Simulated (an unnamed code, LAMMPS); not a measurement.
## How settings change the result for amorphous SiO1.7 (154 atoms)

One fixed geometry of amorphous SiO1.7 (154 atoms) is solved on a ladder of settings. A setting counts as converged where the r.m.s. difference of forces stays under 1 % of the r.m.s. force.

Program: the unnamed code. Level of theory: Kohn-Sham DFT, PBE, PAW (set soft_2), plane waves. Results are calculated unless marked as measured.

## Step 1: Set-up

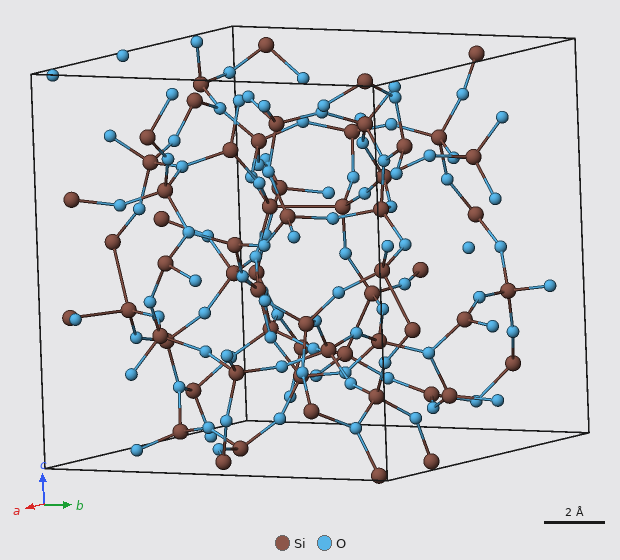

Start, viewed slightly off an axis; silicon brown, oxygen blue. Bonds to atoms that aren't drawn are left out. Some periodic images of atoms are drawn too.

The cell holds 154 atoms: 57 Si and 97 O. Cell: a = 13.312 Å, b = 13.312 Å, c = 13.312 Å, α = 90.0°, β = 90.0°, γ = 90.0°. 154 atoms (57 Si, 97 O) placed at random at 2.22 g/cm³, melted at 5000 K for 10 ps at fixed volume with the Tersoff Si-O potential (Munetoh et al., Comput. Mater. Sci. 39, 334 (2007)). Quenched from 5000 K to 100 K at 10 K/ps and fixed volume, held 5 ps.

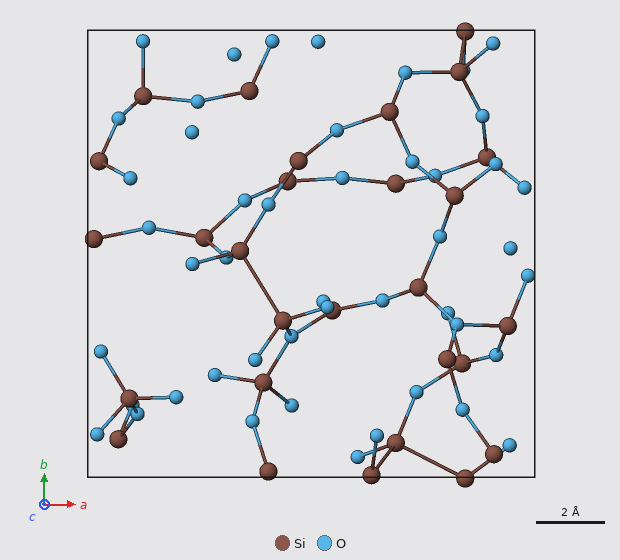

A slice 6 Å thick through the middle of the cell. Bonds to atoms that aren't drawn are left out.

What the set-up can't give: The quench rate of 10 K/ps far exceeds what a furnace or splat quench reaches, so expect more defects and frozen-in strain than in a real sample. The starting topology of bonds comes from the classical model, and needn't be the one that DFT or experiment would give. The Brillouin zone is sampled at Γ only, in a cell whose shortest periodic width is 13 Å.

## Step 2: How the cell was made

A classical potential makes the cell, at a small fraction of what the same run would cost in DFT.

This step: classical MD, Tersoff Si-O potential (Munetoh et al., Comput. Mater. Sci. 39, 334 (2007)) (LAMMPS 22 Jul 2025 - Update 4).

Contents of in.lmp:

```
# melt-quench of Si57O97
units metal
atom_style atomic
boundary p p p
region box block 0 13.3125 0 13.3125 0 13.3125
create_box 2 box
mass 1 28.0850   # Si
mass 2 15.9990   # O
create_atoms 1 random 57 16590 NULL overlap 1.79 maxtry 2000
create_atoms 2 random 97 16597 NULL overlap 1.79 maxtry 2000
pair_style tersoff
pair_coeff * * SiO.tersoff Si O
neigh_modify delay 0 every 1 check yes
thermo_style custom step time temp pe press density
thermo_modify norm yes
timestep 0.001
thermo 100
min_style cg
minimize 1e-4 1e-4 200 2000
reset_timestep 0
velocity all create 5000 16591 mom yes dist gaussian
fix lim all nve/limit 0.05
fix lan all langevin 5000 5000 0.1 16592 zero yes
thermo 500
run 1000 post no
unfix lim
unfix lan
thermo 1666
fix md all nvt temp 5000 5000 0.1
run 10000 post no
unfix md
thermo 49000
fix md all nvt temp 5000 100 0.1
run 490000 post no
unfix md
thermo 2500
fix md all nvt temp 100 100 0.1
run 5000 post no
unfix md
write_dump all custom glass.dump id type xs ys zs modify sort id
```

Launch:

```console
$ lmp -in in.lmp -log none -nocite
```

Numbers of over 12 decimals in the logs are rounded to 6 here.

What it wrote:

```text
LAMMPS (22 Jul 2025 - Update 4)
Created orthogonal box = (0 0 0) to (13.3125 13.3125 13.3125)
Created 57 atoms
Created 97 atoms
   Step          Time           Temp          PotEng         Press         Density
         0   0              0             -1.9012409     -315025.21      2.219011
        70   0.07           0             -4.1317497      6832.3638      2.219011
Minimization stats:
  Stopping criterion = energy tolerance
  Energy initial, next-to-last, final =
     -1.90124088901028   -4.1315027706115  -4.13174973130011
  Force two-norm initial, final = 118.6484 7.9395431
  Iterations, force evaluations = 70 96
   Step          Time           Temp          PotEng         Press         Density
         0   0              5000          -4.1317497      51600.221      2.219011
       500   0.5            4752.699      -5.1402153      32990.037      2.219011
      1000   1              4247.6956     -5.276032       12603.409      2.219011
   Step          Time           Temp          PotEng         Press         Density
      1000   1              4247.6956     -5.276032       12603.409      2.219011
      1666   1.666          5242.2873     -5.4181015      22484.941      2.219011
      3332   3.332          4637.2874     -5.5802109     -16472.447      2.219011
      4998   4.998          4599.5679     -5.6870965      33814.186      2.219011
      6664   6.664          4755.4749     -5.7086915     -16425.547      2.219011
      8330   8.33           5525.9249     -5.7009142      25248.603      2.219011
      9996   9.996          5256.9633     -5.6590744      58722.076      2.219011
[... 1 line left out ...]
   Step          Time           Temp          PotEng         Press         Density
[... 12 lines left out ...]
   Step          Time           Temp          PotEng         Press         Density
    501000   501            96.445206     -6.538892      -40181.009      2.219011
    502500   502.5          108.61793     -6.5382276     -37592.9        2.219011
    505000   505            105.3485      -6.5382101     -37586.038      2.219011
    506000   506            103.40928     -6.5392094     -41168.833      2.219011
```

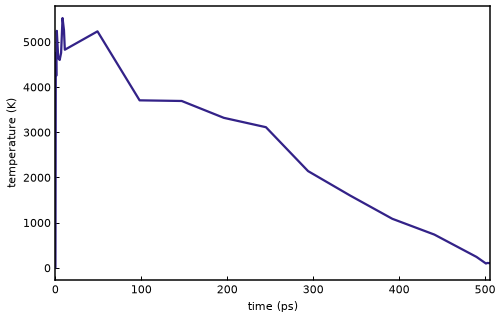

Temperature against time.

## Step 3: Plane-wave single point

This run is the reference for what follows, at a cutoff of 420 eV.

Contents of input.yaml:

```yaml
crystal:
  lattice:
    - [13.3125, 0.0, 0.0]
    - [0.0, 13.3125, 0.0]
    - [0.0, 0.0, 13.3125]
  atoms:
    - { symbol: Si, position: [0.4721, 0.7075, 0.69786] }
    - { symbol: Si, position: [0.06875, 0.08483, 0.38641] }
    - { symbol: Si, position: [0.40428, 0.01275, 0.56107] }
    - { symbol: Si, position: [0.67565, 0.81718, 0.64343] }
    - { symbol: Si, position: [0.90894, 0.05138, 0.67224] }
    - { symbol: Si, position: [0.36188, 0.86367, 0.32726] }
    - { symbol: Si, position: [0.99796, 0.78395, 0.16944] }
    - { symbol: Si, position: [0.3412, 0.50596, 0.59984] }
    - { symbol: Si, position: [0.74011, 0.42398, 0.54862] }
    - { symbol: Si, position: [0.12438, 0.85234, 0.3707] }
    - { symbol: Si, position: [0.44767, 0.66184, 0.27649] }
    - { symbol: Si, position: [0.51896, 0.11392, 0.03883] }
    - { symbol: Si, position: [0.1518, 0.68225, 0.75749] }
    - { symbol: Si, position: [0.33714, 0.79655, 0.12884] }
    - { symbol: Si, position: [0.03277, 0.11566, 0.95976] }
    - { symbol: Si, position: [0.09338, 0.17566, 0.60693] }
    - { symbol: Si, position: [0.64038, 0.12629, 0.73668] }
    - { symbol: Si, position: [0.82332, 0.60768, 0.87156] }
    - { symbol: Si, position: [0.54717, 0.37302, 0.41019] }
    - { symbol: Si, position: [0.59817, 0.33468, 0.01226] }
    - { symbol: Si, position: [0.02554, 0.7067, 0.54778] }
    - { symbol: Si, position: [0.8211, 0.62955, 0.63674] }
    - { symbol: Si, position: [0.83133, 0.90646, 0.50991] }
    - { symbol: Si, position: [0.01421, 0.17719, 0.19234] }
    - { symbol: Si, position: [0.76165, 0.94321, 0.81725] }
    - { symbol: Si, position: [0.32154, 0.03827, 0.11625] }
    - { symbol: Si, position: [0.82351, 0.41745, 0.00845] }
    - { symbol: Si, position: [0.2827, 0.23267, 0.74998] }
    - { symbol: Si, position: [0.89319, 0.71554, 0.37613] }
    - { symbol: Si, position: [0.47982, 0.44904, 0.18548] }
    - { symbol: Si, position: [0.8976, 0.91537, 0.99794] }
    - { symbol: Si, position: [0.16398, 0.64087, 0.10624] }
    [... 116 atom lines left out ...]
    - { symbol: O, position: [0.37494, 0.26224, 0.67146] }
    - { symbol: O, position: [0.5576, 0.776, 0.63428] }
    - { symbol: O, position: [0.25679, 0.11308, 0.19553] }
    - { symbol: O, position: [0.91265, 0.70031, 0.59821] }
    - { symbol: O, position: [0.73365, 0.68856, 0.89265] }
    - { symbol: O, position: [0.8061, 0.3666, 0.28444] }
kpoints:
  mp_grid: { grid: [1, 1, 1] }
hamiltonian:
  xc: pbe
scf:
  occupations: { method: fermi_dirac, width: 0.05 }
output:
  forces: true
  stress: true
  populations: true
  dos:
    method: { smearing: { sigma: 0.15 } }
    de: 0.1
    projected: { site_lists: { O: [O], Si: [Si] } }
  eigenvalues: true
  write_density: true
  write_potential: true
  volumetric_format: npy
```

Launch:

```console
$ dft run input.yaml --threads 4 --pin off --max-ram 8192MiB --backend cpu --events-out ev --progress --plain --runs-dir out
```

What it wrote:

```text
Engine: dft, x86_64-unknown-linux-gnu
Pseudopotentials: kind: paw
Pseudopotential: Si, paw, valence charge 4, recommended cutoff 420 eV (normal), Si.paw
Pseudopotential: O, paw, valence charge 6, recommended cutoff 420 eV (normal), O.paw
[... 5 lines on functional and potentials left out ...]
Crystal: 154 atoms, lattice volume = 2359.277 Å³
Basis set: ecut = 420 eV, 46297 PW (Γ), exchange–correlation on 180×180×180 points (8 copies of the dense FFT grid, shifted against one another)
Bands: 559, of which v1, the nominal top of the filled ones, is band 405 counted from 1 (404 counted from 0)
Symmetry: 1 space group operations
Space group: P1 (ITA 1), of the structure as read, at distance tolerance 1.3e-4 Å
k-points: 1
[... 5 lines on functional and potentials left out ...]
Initial density: superposition of atomic densities (neutral atoms: chi_scale 0, normalization atom), corrected by the library's trained network
Initial wavefunctions: pseudopotential atomic-orbital guess
Functional: x = pbe(κ = 0.804, μ = 0.219515), c = pbe(β = 0.066725)
SCF iter   1: F=—  HF=-91363.858821 eV  |F-HF|=—  |Δ(HF+E_count)|=         —  Δρ=1.04e-2  dr2=8.90e0  ethr=1.77e-3  ⟨swp⟩=6.0  Hψ=2693  notcnv=0  defer=75
preconditioner: auto → LDOS  [metal: Δε(μ)=0.069 eV  Ē_g=14.627 eV  σ=0.050 eV  W_gap=0.33  n_scr=460 (ndim 8)  ℏωp=21.4 eV  f_vac=0.199  D(μ)=26.07/eV (n_scr^D=92)  β→1.0]
SCF iter   2: F=—  HF=-91363.563282 eV  |F-HF|=—  |Δ(HF+E_count)|=   2.96e-1  Δρ=1.16e-2  dr2=1.16e1  ethr=1.10e-3  ⟨swp⟩=4.0  Hψ=1100  notcnv=0  defer=125
SCF iter   3: F=—  HF=-91362.608550 eV  |F-HF|=—  |Δ(HF+E_count)|=   9.55e-1  Δρ=2.94e-3  dr2=5.24e-1  ethr=1.10e-3  ⟨swp⟩=2.0  Hψ=691  notcnv=0  defer=125
SCF iter   4: F=—  HF=-91362.593816 eV  |F-HF|=—  |Δ(HF+E_count)|=   1.47e-2  Δρ=2.13e-3  dr2=2.81e-1  ethr=6.47e-5  ⟨swp⟩=2.0  Hψ=482  notcnv=0  defer=125
SCF iter   5: F=—  HF=-91362.586546 eV  |F-HF|=—  |Δ(HF+E_count)|=   7.27e-3  Δρ=1.84e-3  dr2=2.23e-1  ethr=3.47e-5  ⟨swp⟩=2.0  Hψ=483  notcnv=0  defer=125
SCF iter   6: F=—  HF=-91362.572738 eV  |F-HF|=—  |Δ(HF+E_count)|=   1.38e-2  Δρ=8.56e-4  dr2=5.82e-2  ethr=2.75e-5  ⟨swp⟩=2.0  Hψ=437  notcnv=0  defer=125
SCF iter   7: F=—  HF=-91362.570296 eV  |F-HF|=—  |Δ(HF+E_count)|=   2.44e-3  Δρ=4.62e-4  dr2=1.35e-2  ethr=7.19e-6  ⟨swp⟩=2.0  Hψ=442  notcnv=0  defer=125
SCF iter   8: F=—  HF=-91362.569445 eV  |F-HF|=—  |Δ(HF+E_count)|=   8.51e-4  Δρ=2.44e-4  dr2=3.57e-3  ethr=1.66e-6  ⟨swp⟩=2.0  Hψ=446  notcnv=0  defer=125
SCF iter   9: F=—  HF=-91362.569263 eV  |F-HF|=—  |Δ(HF+E_count)|=   1.82e-4  Δρ=1.34e-4  dr2=8.57e-4  ethr=4.40e-7  ⟨swp⟩=2.0  Hψ=730  notcnv=0  defer=125
SCF iter  10: F=—  HF=-91362.569263 eV  |F-HF|=—  |Δ(HF+E_count)|=   6.21e-7  Δρ=7.19e-5  dr2=2.62e-4  ethr=1.06e-7  ⟨swp⟩=2.0  Hψ=455  notcnv=0  defer=125
SCF iter  11: F=—  HF=-91362.569257 eV  |F-HF|=—  |Δ(HF+E_count)|=   5.54e-6  Δρ=3.91e-5  dr2=7.70e-5  ethr=3.23e-8  ⟨swp⟩=2.0  Hψ=446  notcnv=0  defer=125
SCF iter  12: F=—  HF=-91362.568502 eV  |F-HF|=—  |Δ(HF+E_count)|=   7.55e-4  Δρ=2.10e-5  dr2=2.04e-5  ethr=9.51e-9  ⟨swp⟩=2.0  Hψ=869  notcnv=0  defer=125
SCF iter  13: F=—  HF=-91362.568501 eV  |F-HF|=—  |Δ(HF+E_count)|=   1.05e-6  Δρ=1.07e-5  dr2=5.35e-6  ethr=2.52e-9  ⟨swp⟩=2.0  Hψ=447  notcnv=0  defer=125
SCF iter  14: F=—  HF=-91362.568501 eV  |F-HF|=—  |Δ(HF+E_count)|=   1.62e-7  Δρ=6.90e-6  dr2=2.70e-6  ethr=6.61e-10  ⟨swp⟩=2.0  Hψ=447  notcnv=0  defer=125
SCF iter  15: F=—  HF=-91362.568501 eV  |F-HF|=—  |Δ(HF+E_count)|=   7.29e-8  Δρ=3.81e-6  dr2=7.20e-7  ethr=3.33e-10  ⟨swp⟩=2.0  Hψ=631  notcnv=0  defer=125
SCF iter  16: F=—  HF=-91362.568501 eV  |F-HF|=—  |Δ(HF+E_count)|=   2.28e-8  Δρ=2.15e-6  dr2=2.22e-7  ethr=8.89e-11  ⟨swp⟩=2.0  Hψ=735  notcnv=0  defer=125
SCF iter  17: F=-91362.568501 eV  HF=-91362.568501 eV  |F-HF|=5.49e-8  |Δ(HF+E_count)|=   8.51e-9  Δρ=1.25e-6  dr2=8.93e-8  ethr=1.23e-11  ⟨swp⟩=19.0  Hψ=4870  notcnv=0
SCF 1 converged in 17 iterations: F = -91362.568501 eV  dr2 = 8.93e-8
  greatest PAW one-centre occupation: 0.894 electrons in one spin orbital (limit 2), on the O atom at site 125 (counted from 0), in its partial waves of l = 0
WARN: The input density's exchange-correlation potential varies sharply where the density is thin. Do not read a vacuum level from v_tot or v_xc, or from such a field of the output density. On a cell that repeats whose density bears no net charge and no dipole along the vacuum's axis use v_es (v_loc + v_h of the components); [...]
SCF converged after 17 iterations
Free energy (F): -91362.568501 eV
Harris-Foulkes:  -91362.568501 eV  (|F-HF|=5.49e-8)
Internal energy: -91362.356448 eV  (E = F + TS)
E sigma→0 (E₀):  -91362.462474 eV
Entropy (-TS):   -0.212053 eV (-1.377 meV/atom)
Fermi energy:    6.315887 eV
--- Per-component energies (eV) ---
  E_band       = -4400.171795
  E_kinetic    = 19752.768717
  E_local      = -63023.214202  (includes V_loc(G=0)·N_el)
  E_nonlocal   = 6012.110131
  E_hartree    = 24199.980838
  E_xc         = -10344.055761
  E_vxc        = -11855.807952  (∫ρ·V_xc dr)
  E_paw        = -44625.978789  (= ΣΔE_a)
  E_vpaw       = -3686.229329  (= ΣTr[D̂ρ^β])
  E_aug_tail   = 0.244115  (compensation charges beyond the density's cutoff)
  E_ewald      = -23334.211497
  E_smearing   = -0.212053  (= −TS)
  E_closure    = 0.000000  (closes the sum)
  Σ components = -91362.568501   (vs F -91362.568501, Δ=0.00e0)
--- Forces (eV/Å), atoms counted from 1 ---
  atom   1  Si    -0.31677197     1.96713499    -0.13812638
  atom   2  Si    -0.43436319    -1.97785416     2.07836714
  atom   3  Si    -1.32632524    -0.11144726    -0.34929996
  atom   4  Si    -2.26901499    -4.12301100    -0.22101185
  atom   5  Si     0.53372248    -0.31119139    -0.41684119
  atom   6  Si     0.72315426    -0.49203989     6.42033421
  atom   7  Si     1.76410611     1.07181932     3.81221679
  atom   8  Si    -0.22057190    -1.67344272     0.02871174
  atom   9  Si    -3.88363542     2.12601388     1.84422119
  atom  10  Si     0.03321982     0.88693226     0.51244345
  atom  11  Si     0.48682178    -2.50616637     1.40043073
  atom  12  Si    -1.01044730     1.83585722    -3.41510186
  atom  13  Si     0.91993319     0.00109230    -0.34330860
  atom  14  Si     3.00784282    -0.35297825    -5.54957069
[...]
atom 153  O     -0.08920812     0.32943204    -0.37095685
  atom 154  O     -0.10008358    -0.10842056     0.36545089
  max |Σ_I F_I| component: 8.58e-5 eV/Å
--- Stress (GPa, compression-positive) ---
        2.422593      -2.316748       0.140701
       -2.316748       0.930653      -0.338677
        0.140700      -0.338676       1.875673
  P = ⅓ Tr σ = 1.7430 GPa (17.430 kbar)
--- Band table (eV) ---
  k-point 0: bands = ["-19.8944", "-19.6897", "-19.6362", "-19.5643", [... 543 levels ...], "11.6489", "11.6925", "11.7105", "11.7459", "11.7835", "11.8023", "11.8305", "11.8433", "11.8519", "11.8831", "11.9058", "11.9470"]
--- Löwdin populations: 154 sites ---
  site symbol       q [e]
     0     Si      2.2902
     1     Si      2.3302
     2     Si      2.5975
[...]
153      O      6.7835
  spilling = 0.014446 (of n_electrons = 810.000000)
```

Run time: 56 s. Hardware: 4 threads of Intel Xeon Platinum 8259CL at 2.50GHz (Skylake/Cascade Lake), shared host; peak memory 3.6 GiB; 3.5 min of CPU time.

Reading the cycles: dr2 is the Hartree energy of the density residual (eV), the measure of convergence; HF is the Harris–Foulkes estimate of the energy, which meets the free energy F at convergence.

The program notes that the exchange-correlation potential is rough where the density is thin.

The run gave:

```yaml
free_energy: -91362.5685 eV
free_energy_per_atom: -593.2634 eV/atom
scf_cycles: 17
pressure: 1.743 GPa
r_m_s_force_component: 1.283 eV/Å
longest_force: 6.48 eV/Å
fermi_energy: 6.316 eV
levels_partly_filled_by_over_2_per_cent: 5
spilling_of_the_projection: 0.01445
```

The r.m.s. force component of 1.3 eV/Å and the pressure of 1.7 GPa set the scale for the differences below.

## Step 4: Functional r2SCAN (500 eV)

The meta-GGA r2SCAN uses the kinetic energy density as well as the density and its gradient. Besides, the cutoff goes from 420 to 500 eV.

This step: Kohn-Sham DFT, r2SCAN, PAW (set soft_2), plane waves (unnamed code).

input.yaml, the sections that differ from step 3:

```yaml
hamiltonian:
  xc: r2scan
output:
  forces: true
  stress: true
  populations: intrinsic
  dos:
    method: { smearing: { sigma: 0.08 } }
    de: 0.1
    projected: { site_lists: { O: [O], Si: [Si] } }
  eigenvalues: true
# crystal, kpoints, scf: as in step 3
```

What it wrote:

```text
[...]
Crystal: 154 atoms, lattice volume = 2359.277 Å³
Basis set: ecut = 500 eV, 60005 PW (Γ), exchange–correlation on 400×400×400 points (64 copies of the dense FFT grid, shifted against one another)
Bands: 559, of which v1, the nominal top of the filled ones, is band 405 counted from 1 (404 counted from 0)
Symmetry: 1 space group operations
[...]
k-points: 1
[...]
SCF iter   1: F=—  HF=-91669.175218 eV  |F-HF|=—  |Δ(HF+E_count)|=         —  Δρ=1.27e-2  dr2=1.17e1  dr2_τ=1.06e1  ethr=1.77e-3  ⟨swp⟩=6.0  Hψ=2699  notcnv=0  defer=85
[...]
SCF iter  17: F=—  HF=-91671.488456 eV  |F-HF|=—  |Δ(HF+E_count)|=  5.24e-10  Δρ=1.69e-6  dr2=1.77e-7  dr2_τ=1.30e-9  ethr=5.79e-11  ⟨swp⟩=2.0  Hψ=458  notcnv=0  defer=125
SCF iter  18: F=-91671.488456 eV  HF=-91671.488456 eV  |F-HF|=3.50e-8  |Δ(HF+E_count)|=   1.01e-8  Δρ=1.02e-6  dr2=5.94e-8  dr2_τ=5.36e-10  ethr=1.23e-11  ⟨swp⟩=15.0  Hψ=3072  notcnv=0
SCF 1 converged in 18 iterations: F = -91671.488456 eV  dr2 = 5.94e-8
[...]
SCF converged after 18 iterations
Free energy (F): -91671.488456 eV
[...]
Internal energy: -91671.274649 eV  (E = F + TS)
E sigma→0 (E₀):  -91671.381552 eV
Entropy (-TS):   -0.213807 eV (-1.388 meV/atom)
Fermi energy:    6.443758 eV
[...]
Σ components = -91671.488456   (vs F -91671.488456, Δ=0.00e0)
--- Forces (eV/Å), atoms counted from 1 ---
  atom   1  Si    -0.17056693     2.31331400    -0.02627128
  atom   2  Si    -0.48878746    -2.07520477     2.07175421
  atom   3  Si    -1.20254759    -0.14895663    -0.20879131
  atom   4  Si    -2.26253588    -4.33369338    -0.30837571
[...]
atom 154  O      0.16062856    -0.08034916     0.37866133
  max |Σ_I F_I| component: 2.01e-4 eV/Å
--- Stress (GPa, compression-positive) ---
       -2.395483      -2.550307       0.126244
       -2.550309      -3.842003      -0.312867
        0.126245      -0.312868      -2.743462
  P = ⅓ Tr σ = -2.9936 GPa (-29.936 kbar)
--- Band table (eV) ---
[...]
--- intrinsic populations: 154 sites ---
  site symbol       q [e]
     0     Si      2.2311
     1     Si      2.2845
     2     Si      2.5998
[...]
153      O      6.9201
  spilling = 0.000000 (of n_electrons = 810.000000)
```

Run time: 2.3 min. Hardware: 4 threads; peak memory 6.8 GiB.

Forces differ from the reference by 168 meV/Å r.m.s., 13 % of their size; the pressure by -4.7 GPa. It took 2.3 min and 18 cycles; the reference's time can't be set against it, since the two runs asked for unlike analyses.

(Continued in part 2 of 3.)

[Logs are printed without paths, hosts, clocks, repeated set-up lines and the standing remarks that a program may print on its own settings, such as how far it seeks lower states.]

[Hosts, paths, dates, database ids (printed as entryN), source tags and the programs' standing remarks are cut or masked in the printed files.]
